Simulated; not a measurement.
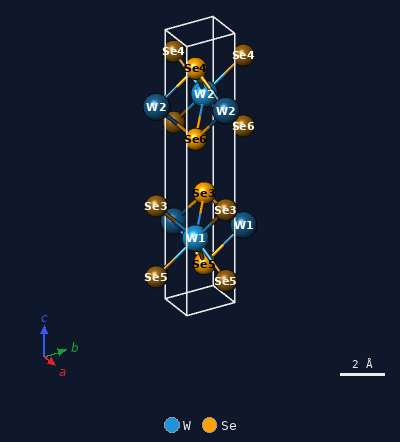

Fig. 1: The input geometry (ball-and-stick view of the cell of the calculation, seen slightly off an axis; neighbours outside the cell are drawn fainter; atoms are numbered from 1 in the order of the input). An atom can appear more than once, as a periodic image.

Single-point calculation, with input and output: WSe2

- system: WSe2 (P6₃/mmc, 6 atoms in the cell)
- method: DFT, PBE, dispersion d3bj, plane waves, PAW, no spin polarisation

The structure derives from a Materials Project entry. Some settings of this run were made unusual or wrong on purpose. Figures and captions count atoms from 1; the log counts them from 0 in places.

Input file
```yaml
crystal:
  lattice:
    - [3.2790405934, 0.0, 0.0]
    - [-1.6395202967, 2.8397324539, 0.0]
    - [0.0, 0.0, 12.7928244327]
  atoms:
    - { symbol: W, position: [0.6666666667, 0.3333333333, 0.2500158187] }
    - { symbol: W, position: [0.3333333333, 0.6666666667, 0.7499841813] }
    - { symbol: Se, position: [0.3333333333, 0.6666666667, 0.3816757244] }
    - { symbol: Se, position: [0.6666666667, 0.3333333333, 0.881643647] }
    - { symbol: Se, position: [0.3333333333, 0.6666666667, 0.118356353] }
    - { symbol: Se, position: [0.6666666667, 0.3333333333, 0.6183242756] }
basis:
  ecutwfc: "120 eV"
kpoints:
  mp_grid: { grid: [12, 12, 2] }
hamiltonian:
  xc: pbe
  dispersion: d3bj
scf:
  occupations: { method: gaussian, width: 0.02 }
  max_iter: 75
output:
  forces: true
  eigenvalues: true
  stress: true
```

Run on 4 threads of Arm Neoverse V1, 24 GiB of memory available, shared host.

Run as:
```bash
dft run input.yaml --threads 4 --pin off --max-ram 10240MiB --backend cpu --events-out ev --progress --plain --runs-dir out
```

Log
```
Warning: basis.ecutwfc = 120 eV is below the records' recommended 420 eV, and the density's cutoff is lower with it unless basis.ecutrho_ratio is high enough to keep the records' density cutoff: compare with a run at a higher cutoff
Engine: dft, aarch64-unknown-linux-gnu
Pseudopotentials: kind: paw
Pseudopotential: W, paw, valence charge 14, recommended cutoff 420 eV (normal), W.paw
Pseudopotential: Se, paw, valence charge 16, recommended cutoff 420 eV (normal), Se.paw
Functional definition: PBE
  parameter kappa = 0.804
  parameter beta = 0.06672455060314922
  exchange = pbe_x(kappa = kappa, mu = beta*pi^2/3)
  correlation = pbe_c(beta = beta)
Crystal: 6 atoms, lattice volume = 119.122 Å³
Basis set: ecut = 120 eV, 341 PW (Γ), exchange–correlation on 24×24×96 points (8 copies of the dense FFT grid, shifted against one another)
Bands: 56, of which v1, the nominal top of the filled ones, is band 46 counted from 1 (45 counted from 0)
Symmetry: 12 space group operations
Space group: P-3m1 (ITA 164), of the structure as read, at distance tolerance 4.9e-5 Å
k-points: 38 of 288
Non-local potential: W, projectors of the file, l = 0: 3, l = 1: 2, l = 2: 2, l = 3: 1
Non-local potential: Se, projectors of the file, l = 0: 2, l = 1: 2, l = 2: 3, l = 3: 1
PAW form: soft (Blöchl's): semilocal exchange-correlation on the pseudo side does not see the compensation charge
PAW one-centre angular grid: W, 590 points (default); XC on 64 Gauss nodes
PAW one-centre angular grid: Se, 590 points (default); XC on 64 Gauss nodes
Initial density: superposition of atomic densities (neutral atoms: chi_scale 0, normalization atom), corrected by the library's trained network
Initial wavefunctions: pseudopotential atomic-orbital guess
Functional: x = pbe(κ = 0.804, μ = 0.2195149727645171), c = pbe(β = 0.06672455060314922)
SCF iter   1: F=—  HF=-42441.019337 eV  |F-HF|=—  |Δ(HF+E_count)|=         —  Δρ=2.29e-1  dr2=5.23e1  ethr=1.77e-3  ⟨swp⟩=6.1  Hψ=8264  notcnv=0  defer=4
preconditioner: auto → Resta (q_TF=auto, 2.613 Å⁻¹)  ε∞=4.8  [insulator: Δε(μ)=1.109 eV  Ē_g=10.436 eV  σ=0.020 eV  W_gap=1.00  n_scr=40 (ndim 8)  ℏωp=20.4 eV  f_vac=0.115  D(μ)=0.00/eV (n_scr^D=0)  ε∞_Penn≈4.8  vacuum switching on, ρ_ref=7.9e-3 e/Å³]
SCF iter   2: F=—  HF=-42392.782686 eV  |F-HF|=—  |Δ(HF+E_count)|=    4.82e1  Δρ=1.22e-1  dr2=1.10e1  ethr=1.77e-3  ⟨swp⟩=3.0  Hψ=5214  notcnv=0  defer=122
SCF iter   3: F=—  HF=-42380.926422 eV  |F-HF|=—  |Δ(HF+E_count)|=    1.19e1  Δρ=2.39e-2  dr2=4.09e-1  ethr=1.77e-3  ⟨swp⟩=3.0  Hψ=4469  notcnv=0  defer=87
automatic band count: iteration 3 solves 55 bands in place of 56: the levels show a gap, and the empty bands left out lie too high to hold charge; the band table lists the bands solved (type scf.n_extra_bands for more)
SCF iter   4: F=—  HF=-42380.805394 eV  |F-HF|=—  |Δ(HF+E_count)|=   1.21e-1  Δρ=3.05e-3  dr2=2.24e-2  ethr=4.45e-4  ⟨swp⟩=2.0  Hψ=2812  notcnv=0  defer=78
automatic band count: iteration 4 solves 54 bands in place of 55: the levels show a gap, and the empty bands left out lie too high to hold charge; the band table lists the bands solved (type scf.n_extra_bands for more)
SCF iter   5: F=—  HF=-42380.807287 eV  |F-HF|=—  |Δ(HF+E_count)|=   1.89e-3  Δρ=2.83e-3  dr2=2.74e-2  ethr=2.43e-5  ⟨swp⟩=2.2  Hψ=2907  notcnv=0  defer=80
SCF iter   6: F=—  HF=-42380.802850 eV  |F-HF|=—  |Δ(HF+E_count)|=   4.44e-3  Δρ=2.07e-4  dr2=8.33e-5  ethr=2.43e-5  ⟨swp⟩=2.0  Hψ=2704  notcnv=0  defer=86
SCF iter   7: F=—  HF=-42380.795936 eV  |F-HF|=—  |Δ(HF+E_count)|=   6.91e-3  Δρ=4.76e-5  dr2=1.38e-5  ethr=9.05e-8  ⟨swp⟩=2.0  Hψ=2716  notcnv=0  defer=86
SCF iter   8: F=—  HF=-42380.795936 eV  |F-HF|=—  |Δ(HF+E_count)|=   5.32e-7  Δρ=3.56e-5  dr2=1.31e-5  ethr=1.50e-8  ⟨swp⟩=2.0  Hψ=2380  notcnv=0  defer=86
SCF iter   9: F=—  HF=-42380.795935 eV  |F-HF|=—  |Δ(HF+E_count)|=   9.51e-7  Δρ=7.48e-6  dr2=4.78e-7  ethr=1.42e-8  ⟨swp⟩=2.0  Hψ=2225  notcnv=0  defer=86
SCF iter  10: F=-42380.795935 eV  HF=-42380.795935 eV  |F-HF|=7.36e-9  |Δ(HF+E_count)|=   2.10e-8  Δρ=1.35e-6  dr2=8.99e-9  ethr=1.09e-10  ⟨swp⟩=8.5  Hψ=5900  notcnv=0
SCF 1 converged in 10 iterations: F = -42380.795935 eV  dr2 = 8.99e-9
  greatest PAW one-centre occupation: 1.129 electrons in one spin orbital (limit 2), on the W atom at site 1 (counted from 0), in its partial waves of l = 1
```

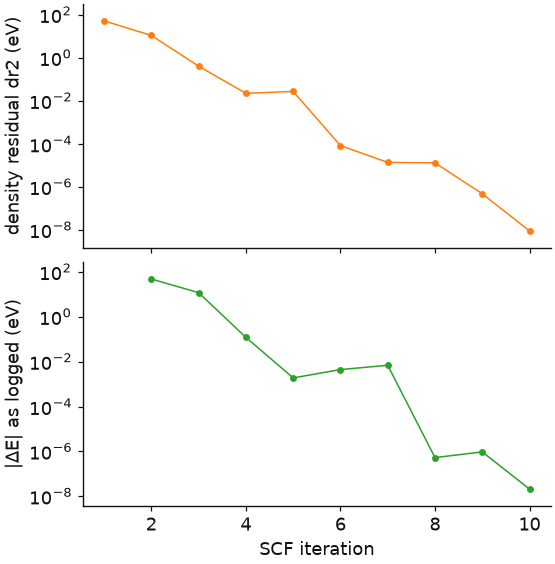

Fig. 2: Convergence of the self-consistent field: density residual dr2 and size of the energy change against the SCF iteration. The residual falls almost steadily, with no more than small rises.

```
SCF converged after 10 iterations
Free energy (F): -42380.795935 eV
Harris-Foulkes:  -42380.795935 eV  (|F-HF|=7.36e-9)
Internal energy: -42380.795935 eV  (E = F + TS)
E sigma→0 (E₀):  -42380.795935 eV
Fermi energy:    13.493939 eV
--- Per-component energies (eV) ---
  E_band       = -2217.670344
  E_kinetic    = 1494.131249
  E_local      = -10662.782992  (includes V_loc(G=0)·N_el)
  E_nonlocal   = -2011.803144
  E_hartree    = 5023.939768
  E_xc         = -975.439711
  E_vxc        = -908.873464  (∫ρ·V_xc dr)
  E_paw        = -25063.518304  (= ΣΔE_a)
  E_vpaw       = -176.555294  (= ΣTr[D̂ρ^β])
  E_aug_tail   = 0.333937  (compensation charges beyond the density's cutoff)
  E_ewald      = -10182.804161
  E_disp       = -2.852578  (pairwise vdW)
  E_smearing   = -0.000000  (= −TS)
  E_closure    = -0.000000  (closes the sum)
  Σ components = -42380.795935   (vs F -42380.795935, Δ=0.00e0)
--- Forces (eV/Å), atoms counted from 1 ---
  atom   1  W     -0.00000000     0.00000000     0.00123844
  atom   2  W      0.00000000    -0.00000000    -0.00123844
  atom   3  Se     0.00000000     0.00000000     0.99292117
  atom   4  Se     0.00000000    -0.00000000     1.00736357
  atom   5  Se    -0.00000000     0.00000000    -1.00736357
  atom   6  Se    -0.00000000    -0.00000000    -0.99292117
  max |Σ_I F_I| component: 2.22e-16 eV/Å
--- Stress (GPa, compression-positive) ---
      -19.005097      -0.000000      -0.000000
       -0.000000     -19.005097      -0.000000
       -0.000000       0.000000     -18.669380
  P = ⅓ Tr σ = -18.8932 GPa (-188.932 kbar)
--- Band table (eV; the first three rows and the last of 38) ---
  k-point 0: bands = ["-71.9520", "-71.9166", "-47.7258", "-47.7258", "-47.0326", "-47.0326", "-46.7794", "-46.7794", "-46.4378", "-46.4378", "-46.4065", "-45.8512", "-45.0812", "-45.0812", "-45.0802", "-44.6359", "-44.6359", "-44.4806", "-44.4806", "-44.2922", "-44.2922", "-42.9055", "-28.6170", "-28.0837", "-27.5043", "-27.5043", "-27.0464", "-27.0464", "-3.1735", "-2.9395", "-1.9472", "-1.5800", "5.6801", "6.8044", "9.4847", "10.5857", "10.5857", "10.6723", "10.6723", "11.1483", "11.1483", "11.4041", "11.4041", "12.0002", "12.6641", "12.9123", "15.4444", "15.4444", "15.9152", "15.9152", "15.9815", "15.9815", "16.1484", "16.1484"]
  k-point 1: bands = ["-71.8946", "-71.8944", "-46.8031", "-46.8031", "-46.8027", "-46.8027", "-46.4805", "-46.4805", "-46.2590", "-46.2590", "-46.2540", "-46.2540", "-45.0108", "-45.0080", "-44.4802", "-44.4802", "-44.4802", "-44.4802", "-43.9029", "-43.9029", "-43.9005", "-43.9005", "-27.7783", "-27.7772", "-26.9329", "-26.9329", "-26.9318", "-26.9318", "-3.0728", "-3.0725", "-1.7296", "-1.7292", "6.1421", "6.1426", "10.6600", "10.6600", "10.6601", "10.6601", "10.6778", "10.6789", "11.3834", "11.3834", "11.3836", "11.3836", "12.7283", "12.7286", "15.9400", "15.9400", "15.9408", "15.9408", "16.2118", "16.2118", "16.2119", "16.2119"]
  k-point 2: bands = ["-71.9060", "-71.8859", "-47.3127", "-47.1147", "-46.9139", "-46.8195", "-46.6782", "-46.6140", "-46.4040", "-46.0848", "-45.9200", "-45.8472", "-45.0877", "-44.6078", "-44.5701", "-44.5691", "-44.5381", "-44.3932", "-44.2040", "-44.1281", "-43.8814", "-42.9039", "-28.2359", "-27.9241", "-27.2376", "-27.1358", "-26.8745", "-26.7723", "-3.0715", "-2.8367", "-1.8940", "-1.5312", "5.8226", "6.9434", "9.3673", "10.2056", "10.2673", "10.6946", "10.7688", "10.8721", "11.0608", "11.2956", "11.4049", "12.1288", "12.6801", "12.7882", "15.6167", "15.7178", "15.8283", "15.9012", "15.9076", "15.9416", "16.2155", "16.2462"]
  k-point 37: bands = ["-71.9414", "-71.9414", "-47.4359", "-47.4351", "-47.3660", "-47.3660", "-46.9261", "-46.9261", "-46.7941", "-46.7921", "-46.7227", "-46.7227", "-46.6266", "-46.6257", "-46.4885", "-46.4885", "-46.1585", "-46.1585", "-45.9580", "-45.9567", "-45.7320", "-45.7320", "-28.2651", "-28.2651", "-27.6109", "-27.6103", "-27.3286", "-27.3286", "-0.9755", "-0.9755", "-0.9159", "-0.9159", "7.1395", "7.1395", "7.2447", "7.2450", "8.7219", "8.7219", "8.7810", "8.7811", "9.8816", "9.8816", "9.9147", "9.9147", "12.5351", "12.5352", "14.5677", "14.5677", "16.1627", "16.1635", "16.7374", "16.7374", "17.5270", "17.5270"]
```

What the run reported

- outcome: converged
- space group (tolerance 0.01 Å): P6₃/mmc (194)
- electrons treated: 92
- free energy: −42380.7959 eV
- Fermi energy: 13.494 eV
- gap on the k-point mesh: 1.00 eV
- pressure: −18.89 GPa
- largest force (length of the vector): 1.007 eV/Å
- wall time: 1 s (CPU time 3.4 s)
- peak memory: 0.34 GiB

What went wrong

A setting was made wrong on purpose: a cutoff far too low (`basis.ecutwfc`). The plane-wave basis is far from complete, so energies, forces and above all the stress are wrong. The program still converged, but the numbers can't be taken as results for the intended system. The program warns: the cutoff is below the recommended one.
